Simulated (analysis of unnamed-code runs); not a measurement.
# Levels of P_S in a monolayer of BiS₂

P on an S site (P_S) in a single layer of BiS₂, cut from the C2/m crystal, in a cell of 36 atoms before the defect (PBE). None of the levels drawn is filled.

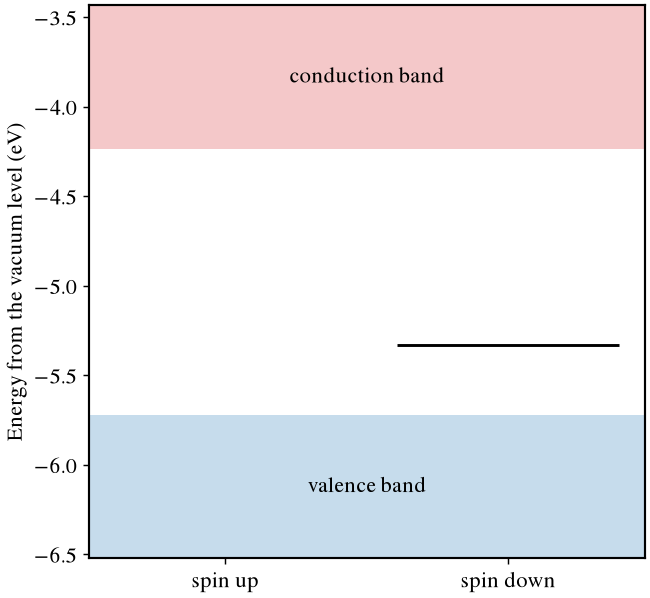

The host's gap runs from 5.72 to 4.23 eV below the vacuum, so it is 1.49 eV wide. Gaps by PBE fall short of measured ones as a rule, and spin–orbit coupling, left out here, shifts the band edges too. More than 0.15 eV from its edges the defect has no filled level, and one empty one, 0.39 eV (spin down) above the valence edge. The neutral defect costs 1.61 eV under Bi-rich and 1.98 eV under S-rich conditions, with P taken from the pure element. Only a total moment of 1 μB was run, so a state with another moment may lie lower. One more level (one filled) lies closer to the band edges and is left out, since in such a cell it can't be told from the host's. The layer was cut from the bulk crystal; whether it can stand alone isn't tested. These are one-particle levels of the neutral defect at the zone centre; they show where charge could go, not at which Fermi level the charge changes.

Values given without a source come from calculations.

Measured cost of this study's runs, whether or not they are used above (cutoff 420 eV), all on 1 × NVIDIA GB200 (shared by up to 2 runs) with 32 threads of Arm Neoverse V2, shared host:

| run | level | formula | atoms | charge | k-mesh | wall time |
| --- | --- | --- | --- | --- | --- | --- |
| cell relaxation | PBE | BiS2 | 6 | 0 | 9×9×1 | 11 s |
| SCF | PBE | BiS2 | 36 | 0 | 2×1×1 | 2 s |
| relaxation of atoms | PBE | BiS2 | 36 | 0 | 2×1×1 | 4.4 s |
| SCF and bands | PBE | BiS2 | 6 | 0 | 4×3×1 | 3.2 s |
| relaxation of atoms | PBE, spin-polarised | Bi12PS23 | 36 | 0 | 2×1×1 | 20 s |
| relaxation of atoms | PBE | Bi12PS23 | 36 | +1 | 2×1×1 | 14 s |
| relaxation of atoms | PBE | Bi12PS23 | 36 | -1 | 2×1×1 | 12 s |
| SCF and DOS | PBE, spin-polarised | Bi12PS23 | 36 | 0 | 2×1×1 | 9.2 s |
| SCF | PBE | Bi12PS23 | 36 | +1 | 2×1×1 | 5.1 s |
